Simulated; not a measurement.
**The self-interstitial Mg_i (6-fold void) in MgSc2S4 (Fd-3m) at charge +1**

Aim: the structure, spin and electronic states of Mg_i (6-fold void) in MgSc2S4 (Fd-3m) with charge +1. The model is a cell of 56 host atoms with 1 Mg put in.

Calculated with an electronic-structure code; plane-wave PAW DFT, PBEsol; relaxation and single points of a defect supercell at fixed charge in a uniform background.

### 1. Starting point

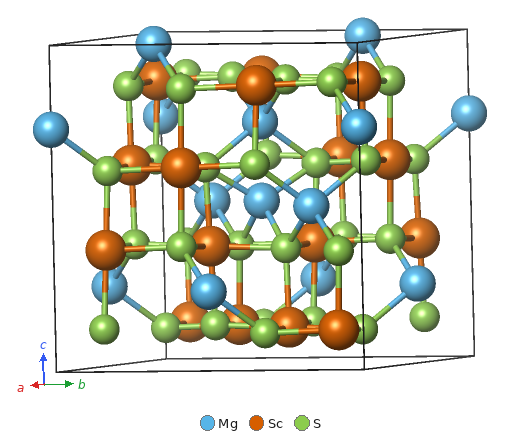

Start, viewed slightly off an axis; magnesium blue, scandium orange, sulfur green. Some periodic images of atoms are drawn too.

The cell holds 57 atoms: 9 Mg, 16 Sc and 32 S. Cell: a = 10.581 Å, b = 10.581 Å, c = 10.581 Å, α = 90.0°, β = 90.0°, γ = 90.0°. It derives from MgSc2S4 (space group Fd-3m). Nearest the centre at fractional (0.250, 0.250, 0.008): Mg57 at 0.00 Å, S49 at 2.30 Å, S29 at 2.30 Å, S25 at 2.30 Å, S53 at 2.30 Å, Sc21 at 2.34 Å, Sc17 at 2.34 Å, Mg5 at 2.56 Å. The cell carries charge +1.

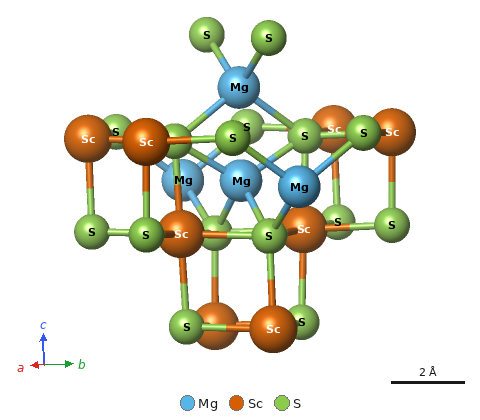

The atoms within 5 Å of the centre.

The host's dielectric constants go in as inputs: 6.61 for the electrons alone, 15.67 with the ions, from a response run on this crystal (DFPT, PBEsol) at that run's own cell.

The cell's shortest repeat is 10.6 Å.

The run is spin-polarised, with the moment locked to 1 μB.

### 2. Geometry, PBEsol

Random displacements of about 0.05 Å break the site symmetry at the start, so that the relaxation can reach a distorted minimum if there is one. Forces are taken at one point at (¼, ¼, ¼). The cell holds 1 electron fewer than the neutral one, with a uniform background that keeps it neutral on the whole. The electron count is odd, so at least one spin is unpaired; this run locks the moment at 1 μB.

Contents of qp1_M1.relax/input.yaml:

```yaml
crystal:
  lattice:
    - [10.58071308, 0.0, 0.0]
    - [0.0, 10.58071308, 0.0]
    - [0.0, 0.0, 10.58071308]
  atoms:
    - { symbol: Mg, position: [0.0, 0.0, 0.0] }
    - { symbol: Mg, position: [0.0, 0.5, 0.5] }
    - { symbol: Mg, position: [0.5, 0.0, 0.5] }
    - { symbol: Mg, position: [0.5, 0.5, 0.0] }
    - { symbol: Mg, position: [0.25, 0.25, 0.25] }
    - { symbol: Mg, position: [0.25, 0.75, 0.75] }
    - { symbol: Mg, position: [0.75, 0.25, 0.75] }
    - { symbol: Mg, position: [0.75, 0.75, 0.25] }
    - { symbol: Sc, position: [0.125, 0.125, 0.625] }
    - { symbol: Sc, position: [0.125, 0.625, 0.125] }
    - { symbol: Sc, position: [0.625, 0.125, 0.125] }
    - { symbol: Sc, position: [0.625, 0.625, 0.625] }
    - { symbol: Sc, position: [0.375, 0.375, 0.625] }
    - { symbol: Sc, position: [0.375, 0.875, 0.125] }
    - { symbol: Sc, position: [0.875, 0.375, 0.125] }
    - { symbol: Sc, position: [0.875, 0.875, 0.625] }
    - { symbol: Sc, position: [0.375, 0.125, 0.875] }
    - { symbol: Sc, position: [0.375, 0.625, 0.375] }
    - { symbol: Sc, position: [0.875, 0.125, 0.375] }
    - { symbol: Sc, position: [0.875, 0.625, 0.875] }
    - { symbol: Sc, position: [0.125, 0.375, 0.875] }
    - { symbol: Sc, position: [0.125, 0.875, 0.375] }
    - { symbol: Sc, position: [0.625, 0.375, 0.375] }
    - { symbol: Sc, position: [0.625, 0.875, 0.875] }
    - { symbol: S, position: [0.38308278, 0.11691722, 0.11691722] }
    - { symbol: S, position: [0.38308278, 0.61691722, 0.61691722] }
    - { symbol: S, position: [0.88308278, 0.11691722, 0.61691722] }
    - { symbol: S, position: [0.88308278, 0.61691722, 0.11691722] }
    - { symbol: S, position: [0.36691722, 0.36691722, 0.86691722] }
    - { symbol: S, position: [0.36691722, 0.86691722, 0.36691722] }
    - { symbol: S, position: [0.86691722, 0.36691722, 0.36691722] }
    - { symbol: S, position: [0.86691722, 0.86691722, 0.86691722] }
    - { symbol: S, position: [0.36691722, 0.13308278, 0.63308278] }
    - { symbol: S, position: [0.36691722, 0.63308278, 0.13308278] }
    - { symbol: S, position: [0.86691722, 0.13308278, 0.13308278] }
    - { symbol: S, position: [0.86691722, 0.63308278, 0.63308278] }
    - { symbol: S, position: [0.11691722, 0.11691722, 0.38308278] }
    - { symbol: S, position: [0.11691722, 0.61691722, 0.88308278] }
    - { symbol: S, position: [0.61691722, 0.11691722, 0.88308278] }
    - { symbol: S, position: [0.61691722, 0.61691722, 0.38308278] }
    - { symbol: S, position: [0.38308278, 0.38308278, 0.38308278] }
    - { symbol: S, position: [0.38308278, 0.88308278, 0.88308278] }
    - { symbol: S, position: [0.88308278, 0.38308278, 0.88308278] }
    - { symbol: S, position: [0.88308278, 0.88308278, 0.38308278] }
    - { symbol: S, position: [0.13308278, 0.36691722, 0.63308278] }
    - { symbol: S, position: [0.13308278, 0.86691722, 0.13308278] }
    - { symbol: S, position: [0.63308278, 0.36691722, 0.13308278] }
    - { symbol: S, position: [0.63308278, 0.86691722, 0.63308278] }
    - { symbol: S, position: [0.13308278, 0.13308278, 0.86691722] }
    - { symbol: S, position: [0.13308278, 0.63308278, 0.36691722] }
    - { symbol: S, position: [0.63308278, 0.13308278, 0.36691722] }
    - { symbol: S, position: [0.63308278, 0.63308278, 0.86691722] }
    - { symbol: S, position: [0.11691722, 0.38308278, 0.11691722] }
    - { symbol: S, position: [0.11691722, 0.88308278, 0.61691722] }
    - { symbol: S, position: [0.61691722, 0.38308278, 0.61691722] }
    - { symbol: S, position: [0.61691722, 0.88308278, 0.11691722] }
  supercell: [1, 1, 1]
  defects: [{ interstitial: { symbol: Mg, position: [0.25, 0.25, 0.007651] } }]
total_charge: 1
basis:
  ecutwfc: 420
  xc_grid: 2
hamiltonian:
  xc: pbesol
kpoints:
  mp_grid: { grid: [1, 1, 1], shift: [0.25, 0.25, 0.25] }
magnetization:
  spin_polarized: true
  initial_magnetization: 1
  spin_locking: { lock_magnetization: hard }
scf:
  occupations: { method: fixed }
  max_iter: 60
output:
  forces: true
  charged_corrections: { epsilon: 6.61, static_epsilon: 15.67 }
relax:
  f_tol: 0.02
  max_steps: 80
  random_displacement: { amplitude: 0.05, seed: 7841 }
checkpoint:
  write: "../qp1_M1.relax.run"
  compress: false
  write_wavefunctions: true
  write_every: 100000
```

The run is started by

```bash
dft run input.yaml --threads 4 --pin off --max-ram 14131MiB --backend cpu --events-out ev --progress --plain --runs-dir out
```

Numbers of over 12 decimals in the logs are rounded to 6 here.

What it wrote:

```text
[... repeated set-up lines and file paths are left out, and long positions are rounded to six places ...]
Engine: dft, aarch64-unknown-linux-gnu
Pseudopotentials: kind: paw
Pseudopotential: Mg, paw, valence charge 10, recommended cutoff 420 eV (normal), Mg.paw
Pseudopotential: Sc, paw, valence charge 11, recommended cutoff 420 eV (normal), Sc.paw
Pseudopotential: S, paw, valence charge 6, recommended cutoff 420 eV (normal), S.paw
Functional definition: PBEsol
  exchange = pbesol_x
  correlation = pbesol_c
Crystal: 57 atoms, lattice volume = 1184.527 Å³
Basis set: ecut = 420 eV, 23031 PW (Γ), exchange–correlation on 144×144×144 points (8 copies of the dense FFT grid, shifted against one another)
Bands: 286, of which v1, the nominal top of the filled ones, is band 229 counted from 1 (228 counted from 0)
Symmetry: 1 space group operations
k-points: 1
Non-local potential: Mg, projectors of the file, l = 0: 3, l = 1: 2, l = 2: 1
Non-local potential: Sc, projectors of the file, l = 0: 3, l = 1: 2, l = 2: 3, l = 3: 1
Non-local potential: S, projectors of the file, l = 0: 2, l = 1: 2, l = 2: 2
PAW form: soft (Blöchl's): semilocal exchange-correlation on the pseudo side does not see the compensation charge
PAW frozen core: Mg, regenerated for the run's functional, and the local potential with it (the file was generated under x = pbe(κ = 0.804, μ = 0.219515), c = pbe(β = 0.066725))
PAW frozen core: Sc, regenerated for the run's functional, and the local potential with it (the file was generated under x = pbe(κ = 0.804, μ = 0.219515), c = pbe(β = 0.066725))
PAW frozen core: S, regenerated for the run's functional, and the local potential with it (the file was generated under x = pbe(κ = 0.804, μ = 0.219515), c = pbe(β = 0.066725))
PAW one-centre angular grid: Mg, 110 points (default); XC on 64 Gauss nodes
PAW one-centre angular grid: Sc, 590 points (default); XC on 64 Gauss nodes
PAW one-centre angular grid: S, 110 points (default); XC on 64 Gauss nodes
Initial density: superposition of atomic densities (chi_scale 0.1, normalization cell, long waves kept (reshape's long-wave potential 0.16 eV rms))
Starting moments: Σ|m| = 1 μB on 57 of 57 sites
Initial wavefunctions: pseudopotential atomic-orbital guess
Functional: x = pbesol(κ = 0.804, μ = 0.123457), c = pbesol(β = 0.046)
SCF iter   1: F=—  HF=-79423.757785 eV  |F-HF|=—  |Δ(HF+E_count)|=         —  Δρ=2.44e-2 (↑2.44e-2 ↓2.18e-2)  dr2=6.17e1  dr2_m=2.29e-1  M=1.000 μB ∫|m|=1.018 μB  β_m=0.30  ethr=3.10e-3  ⟨swp⟩=5.0  Hψ=1576  notcnv=0  defer=108
preconditioner: auto → Resta (q_TF=auto, 2.328 Å⁻¹)  ε∞=7.1  [insulator: Δε(μ)=0.131 eV  Ē_g=7.027 eV  n_scr=250 (ndim 8)  ℏωp=17.3 eV  f_vac=0.000  ε∞_Penn≈7.1]
spin=Collinear: Resta preconditioning applied to the charge; magnetization (m = ρ↑ − ρ↓) channel mixes plain (no charge-response kernel on spin).
SCF iter   2: F=—  HF=-79416.464084 eV  |F-HF|=—  |Δ(HF+E_count)|=    7.29e0  Δρ=1.50e-2 (↑1.50e-2 ↓1.36e-2)  dr2=2.01e1  dr2_m=1.31e-1  M=1.000 μB ∫|m|=1.024 μB  β_m=0.42  ethr=3.10e-3  ⟨swp⟩=3.0  Hψ=1038  notcnv=0  defer=107
SCF iter   3: F=—  HF=-79413.701675 eV  |F-HF|=—  |Δ(HF+E_count)|=    2.76e0  Δρ=1.22e-2 (↑1.22e-2 ↓7.17e-3)  dr2=8.71e0  dr2_m=2.00e-1  M=1.000 μB ∫|m|=1.066 μB  β_m=0.41  ethr=3.10e-3  ⟨swp⟩=3.0  Hψ=1218  notcnv=0  defer=110
SCF iter   4: F=—  HF=-79412.654439 eV  |F-HF|=—  |Δ(HF+E_count)|=    1.05e0  Δρ=4.40e-3 (↑4.40e-3 ↓3.51e-3)  dr2=1.20e0  dr2_m=1.93e-2  M=1.000 μB ∫|m|=1.067 μB  β_m=0.56  ethr=1.90e-3  ⟨swp⟩=3.0  Hψ=1298  notcnv=0  defer=107
SCF iter   5: F=—  HF=-79412.606069 eV  |F-HF|=—  |Δ(HF+E_count)|=   4.84e-2  Δρ=3.44e-3 (↑3.44e-3 ↓1.44e-3)  dr2=5.38e-1  dr2_m=2.11e-2  M=1.000 μB ∫|m|=1.106 μB  β_m=0.59  ethr=2.63e-4  ⟨swp⟩=4.0  Hψ=926  notcnv=0  defer=111
SCF iter   6: F=—  HF=-79412.592480 eV  |F-HF|=—  |Δ(HF+E_count)|=   1.36e-2  Δρ=1.15e-3 (↑1.15e-3 ↓8.04e-4)  dr2=7.53e-2  dr2_m=1.37e-3  M=1.000 μB ∫|m|=1.107 μB  β_m=0.64  ethr=1.18e-4  ⟨swp⟩=3.0  Hψ=1040  notcnv=0  defer=110
SCF iter   7: F=—  HF=-79412.609012 eV  |F-HF|=—  |Δ(HF+E_count)|=   1.65e-2  Δρ=4.43e-4 (↑4.43e-4 ↓3.06e-4)  dr2=1.04e-2  dr2_m=2.63e-4  M=1.000 μB ∫|m|=1.115 μB  β_m=0.81  ethr=1.65e-5  ⟨swp⟩=3.0  Hψ=668  notcnv=0  defer=111
SCF iter   8: F=—  HF=-79412.616338 eV  |F-HF|=—  |Δ(HF+E_count)|=   7.33e-3  Δρ=1.42e-4 (↑1.42e-4 ↓1.16e-4)  dr2=1.26e-3  dr2_m=1.10e-5  M=1.000 μB ∫|m|=1.116 μB  β_m=0.84  ethr=2.28e-6  ⟨swp⟩=3.0  Hψ=669  notcnv=0  defer=111
SCF iter   9: F=—  HF=-79412.618199 eV  |F-HF|=—  |Δ(HF+E_count)|=   1.86e-3  Δρ=5.28e-5 (↑5.28e-5 ↓4.32e-5)  dr2=1.78e-4  dr2_m=1.96e-6  M=1.000 μB ∫|m|=1.116 μB  β_m=0.83  ethr=2.75e-7  ⟨swp⟩=2.0  Hψ=951  notcnv=0  defer=111
SCF iter  10: F=—  HF=-79412.618267 eV  |F-HF|=—  |Δ(HF+E_count)|=   6.78e-5  Δρ=4.02e-5 (↑4.02e-5 ↓1.72e-5)  dr2=6.80e-5  dr2_m=3.29e-6  M=1.000 μB ∫|m|=1.116 μB  β_m=0.80  ethr=3.89e-8  ⟨swp⟩=2.5  Hψ=894  notcnv=0  defer=111
SCF iter  11: F=-79412.618274 eV  HF=-79412.618272 eV  |F-HF|=1.89e-6  |Δ(HF+E_count)|=   5.03e-6  Δρ=7.55e-6 (↑7.55e-6 ↓6.95e-6)  dr2=3.22e-6  dr2_m=3.92e-8  M=1.000 μB ∫|m|=1.115 μB  ethr=2.19e-9  ⟨swp⟩=2.5  Hψ=1763  notcnv=0
SCF 1 converged in 11 iterations: F = -79412.618274 eV  dr2 = 3.22e-6
  greatest PAW one-centre occupation: 1.000 electrons in one spin orbital (limit 2), on the Mg atom at site 56 (counted from 0), in its partial waves of l = 1
relax step   1: F+E_penalty+E_count = -79412.61827383 eV  Δ(F+E_penalty+E_count) = +0.000e0 eV  max|allowed force component| = 3.205e0 eV/Å  Δτ_max = 0.0000 Å  (11 SCF iters, dr2 threshold 1.00e-5 eV, accepted)
[... the SCF cycles and remarks between the steps are left out from here to the last step ...]
relax step   2: F+E_penalty+E_count = -79414.88722882 eV  Δ(F+E_penalty+E_count) = -2.269e0 eV  max|allowed force component| = 1.564e0 eV/Å  Δτ_max = 0.1941 Å  (7 SCF iters, dr2 threshold 1.00e-4 eV, accepted)
relax step   3: F+E_penalty+E_count = -79415.49102871 eV  Δ(F+E_penalty+E_count) = -6.038e-1 eV  max|allowed force component| = 2.933e-1 eV/Å  Δτ_max = 0.1927 Å  (6 SCF iters, dr2 threshold 1.00e-4 eV, accepted)
relax step   4: F+E_penalty+E_count = -79415.56709347 eV  Δ(F+E_penalty+E_count) = -7.606e-2 eV  max|allowed force component| = 1.143e-1 eV/Å  Δτ_max = 0.1105 Å  (7 SCF iters, dr2 threshold 5.38e-6 eV, accepted)
relax step   5: F+E_penalty+E_count = -79415.57939341 eV  Δ(F+E_penalty+E_count) = -1.230e-2 eV  max|allowed force component| = 5.431e-2 eV/Å  Δτ_max = 0.0432 Å  (7 SCF iters, dr2 threshold 8.16e-7 eV, accepted)
relax step   6: F+E_penalty+E_count = -79415.58029747 eV  Δ(F+E_penalty+E_count) = -9.041e-4 eV  max|allowed force component| = 1.644e-2 eV/Å  Δτ_max = 0.0060 Å  (5 SCF iters, dr2 threshold 4.48e-7 eV, accepted)
iter 1 solved again at ethr=4.98e-11 eV; its pass at ethr=3.10e-3 eV (dr2=2.28e-7 eV) is discarded
SCF iter   1: F=—  HF=-79415.580298 eV  |F-HF|=—  |Δ(HF+E_count)|=         —  Δρ=1.73e-6 (↑1.73e-6 ↓1.38e-6)  dr2=2.28e-7  dr2_m=1.56e-9  M=1.000 μB ∫|m|=1.094 μB  β_m=0.30  ethr=4.98e-11  ⟨swp⟩=1.0  Hψ=1396  notcnv=0  defer=104
SCF iter   2: F=-79415.580298 eV  HF=-79415.580298 eV  |F-HF|=7.26e-9  |Δ(HF+E_count)|=   2.02e-9  Δρ=1.02e-6 (↑1.02e-6 ↓9.77e-7)  dr2=8.85e-8  dr2_m=2.31e-10  M=1.000 μB ∫|m|=1.094 μB  ethr=2.19e-11  ⟨swp⟩=2.0  Hψ=1402  notcnv=0
SCF 7 converged in 2 iterations: F = -79415.580298 eV  dr2 = 8.85e-8
relax step   7: F+E_penalty+E_count = -79415.58029756 eV  Δ(F+E_penalty+E_count) = -8.655e-8 eV  max|allowed force component| = 1.645e-2 eV/Å  Δτ_max = 0.0000 Å  (2 SCF iters, accepted)
NSCF: frozen V_eff on 1 k-points
the band table was solved once a step of the walk had ended and its energy, with any forces and stress, was formed, with the checks that follow a solve (2443 applications of the Hamiltonian). They found nothing against the state; [...]
SCF converged after 2 iterations
Magnetization: 1.0000 μB (229.0000 up, 228.0000 down)
Absolute magnetization: 1.0943 μB (∫|ρ↑−ρ↓|, with the PAW one-centre terms)
Spin contamination: 0.0005 ħ² per cell (⟨S²⟩ above its minimum at these occupations)
Per-site moments (μB) at R_I (Å): [(0.00762133, 0.995344), (0.00627413, 0.994881), (0.00626273, 0.994801), [... 54 left out ...]
Free energy (F): -79415.580298 eV
Harris-Foulkes:  -79415.580298 eV  (|F-HF|=7.26e-9)
Internal energy: -79415.580298 eV  (E = F + TS)
E sigma→0 (E₀):  -79415.580298 eV
Fermi energy:    7.926191 (↑ 7.926191, ↓ 5.922415) eV
--- Per-component energies (eV) ---
  E_band       = -6081.957565
  E_kinetic    = 8319.437123
  E_local      = -34945.362938  (includes V_loc(G=0)·N_el)
  E_nonlocal   = 3073.211114
  E_hartree    = 12466.807842
  E_xc         = -5023.060982
  E_vxc        = -5234.338225  (∫ρ·V_xc dr)
  E_paw        = -36121.833078  (= ΣΔE_a)
  E_vpaw       = -2228.523310  (= ΣTr[D̂ρ^β])
  E_aug_tail   = 0.000183  (compensation charges beyond the density's cutoff)
  E_ewald      = -27189.356100
  E_core_change = 4.576539  (= ΣΔE_core)
  E_smearing   = -0.000000  (= −TS)
  E_closure    = 0.000000  (closes the sum)
  E_deformation_potential = 13.707090  (in the stress; not in F)
  Σ components = -79415.580298   (vs F -79415.580298, Δ=0.00e0)
--- Forces (eV/Å), atoms counted from 1 ---
  atom   1  Mg    -0.00156309     0.00144836    -0.00431087
  atom   2  Mg     0.00009203     0.00029735    -0.00731186
  [... 1 atom left out ...]
  atom   4  Mg    -0.00013442     0.00063352    -0.00578249
  atom   5  Mg     0.00048756    -0.00113641    -0.01644405
  [... 11 atoms left out ...]
  atom  17  Sc    -0.00596002     0.00728220    -0.00628014
  [... 3 atoms left out ...]
  atom  21  Sc     0.00515980    -0.00815081    -0.00830769
  [... 3 atoms left out ...]
  atom  25  S     -0.00295689     0.00198062     0.00653793
  [... 3 atoms left out ...]
  atom  29  S      0.00188626     0.00213737    -0.00620505
  [... 19 atoms left out ...]
  atom  49  S     -0.00193530    -0.00046694    -0.00671400
  [... 3 atoms left out ...]
  atom  53  S      0.00221687    -0.00360875     0.00566601
  [... 3 atoms left out ...]
  atom  57  Mg     0.00109990     0.00084113    -0.00224745
  max |Σ_I F_I| component: 2.60e-4 eV/Å
--- Charged-cell corrections in eV (Makov–Payne, q = +1.000 e, ε = 15.670) ---
  F (periodic)     = -79415.580298  (uncorrected; the corrections below are reported, never added to it)
  E_corr1          = +0.123209  (monopole, q²α_M/2εL)
  F Makov-Payne    = -79415.457088  (F + E_corr1; no measured alignment; for a localised charge, not one spread in a band: unchecked)
  no potential alignment in this run, which stands beside a crystal: run the host's input off dft write-host-input, and read the two finished runs by dft place-levels (neither reads a slab, a wire or a sheet, whose cell leaves a vacuum)
--- Band table (eV) ---
  k-point 0 ↑: bands = ["-68.4704", "-68.2332", "-68.2229", "-68.1997", [... 278 left out ...] "10.2709", "10.3122", "10.3424", "10.3705"]
  k-point 0 ↓: bands = ["-68.4668", "-68.2300", "-68.2191", "-68.1983", [... 278 left out ...] "10.2876", "10.3289", "10.3607", "10.3897"]
--- Relaxed structure (7 steps of the walk, 7 accepted, 0 SCFs on fresh bases) ---
  F+E_penalty+E_count = -79415.58029756 eV   max|allowed force component| = 1.645e-2 eV/Å
  atoms:
    - { symbol: Mg, position: [-0.000621, -0.000563, -0.000549] }
    - { symbol: Mg, position: [-0.005730, 0.506346, 0.495918] }
    [... 1 atom left out ...]
    - { symbol: Mg, position: [0.500484, 0.500558, -0.000735] }
    - { symbol: Mg, position: [0.250055, 0.250543, 0.292488] }
    [... 11 atoms left out ...]
    - { symbol: Sc, position: [0.391483, 0.108637, 0.845276] }
    [... 3 atoms left out ...]
    - { symbol: Sc, position: [0.108610, 0.391608, 0.845374] }
    [... 3 atoms left out ...]
    - { symbol: S, position: [0.384669, 0.116126, 0.132359] }
    [... 3 atoms left out ...]
    - { symbol: S, position: [0.362853, 0.362897, 0.867023] }
    [... 19 atoms left out ...]
    - { symbol: S, position: [0.136423, 0.136454, 0.865359] }
    [... 3 atoms left out ...]
    - { symbol: S, position: [0.116018, 0.384833, 0.132174] }
    [... 3 atoms left out ...]
    - { symbol: Mg, position: [0.248640, 0.248673, 0.026664] }
```

Run time: 3.6 min. Hardware: 4 threads of Arm Neoverse V1, shared host; peak memory 3.5 GiB; 14 min of CPU time.

The steps of the relaxation:

| step | energy less that of the first step (eV) | largest force component (eV/Å) |
| --- | --- | --- |
| 1 | 0.0000 | 3.2054 |
| 2 | -2.2690 | 1.5640 |
| 3 | -2.8728 | 0.2933 |
| 4 | -2.9488 | 0.1143 |
| 5 | -2.9611 | 0.0543 |
| 6 | -2.9620 | 0.0164 |
| 7 | -2.9620 | 0.0164 |

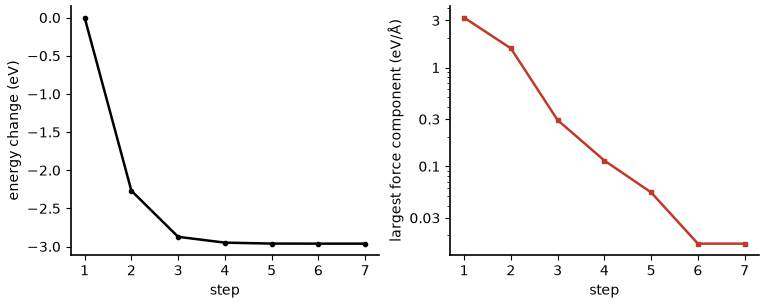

Energy and largest force along the relaxation.

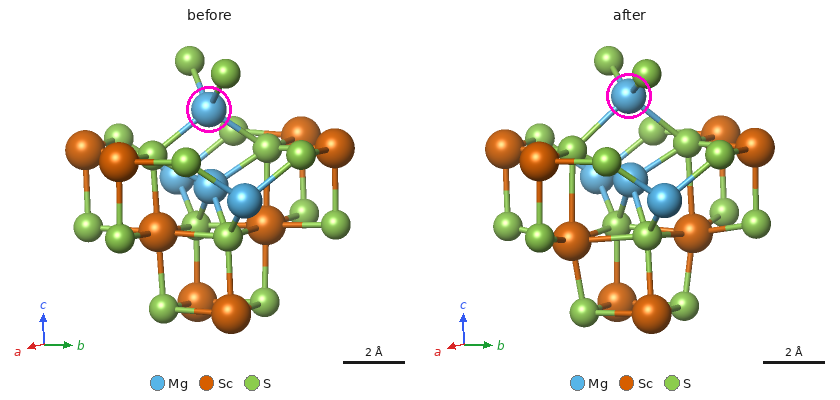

Before and after: the atoms that start within 5 Å of the centre. Mg5, which moves most, is ringed if it is among them.

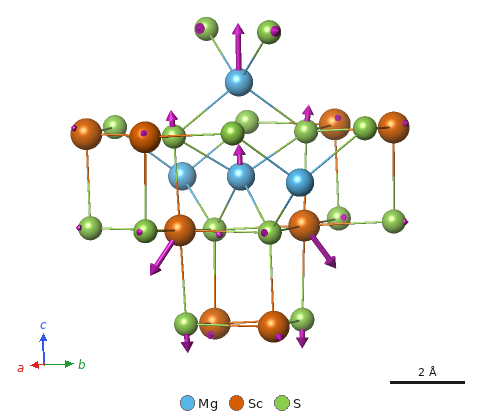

Displacements in the relaxation from the typed sites near the centre, exaggerated, the mean shift taken out; the longest in the cell stands for 0.45 Å.

The atoms that moved most (Å, from the sites as typed, ahead of the random displacement, the mean shift of all atoms taken out):

| atom | dx | dy | dz | length |
| --- | --- | --- | --- | --- |
| Mg5 | -0.001 | 0.003 | 0.446 | 0.446 |
| Sc17 | 0.173 | -0.176 | -0.318 | 0.403 |
| Sc21 | -0.175 | 0.173 | -0.317 | 0.402 |
| Mg57 | -0.016 | -0.017 | 0.197 | 0.199 |
| S33 | -0.003 | 0.006 | -0.178 | 0.178 |
| S45 | 0.006 | -0.003 | -0.177 | 0.177 |
| S25 | 0.015 | -0.011 | 0.159 | 0.161 |
| S53 | -0.011 | 0.016 | 0.157 | 0.159 |

The largest force component ends at 0.0164 eV/Å, within the tolerance of 0.02 eV/Å. The energy fell by 2.96 eV, counted from the randomly displaced start.

Neighbours of Mg57 at the end:

| atom | distance (Å) |
| --- | --- |
| S25 | 2.300 |
| S53 | 2.300 |
| S49 | 2.394 |
| S29 | 2.403 |
| Mg5 | 2.813 |
| Sc21 | 2.857 |
| Sc17 | 2.857 |
| Mg1 | 3.741 |
| Mg4 | 3.780 |

(Continued in part 2 of 2.)

[Logs are printed without paths, hosts, clocks, repeated set-up lines and the standing remarks that a program may print on its own settings, such as how far it seeks lower states.]

[Hosts, paths, dates, database ids (printed as entryN), source tags and the programs' standing remarks are cut or masked in the printed files.]

[A defect's name tells the site on which it was built; relaxed atoms can leave that site.]

[For some hosts the program warned that the k-mesh of the response run may be too coarse for force constants and the static dielectric constant; such warnings are not shown here.]
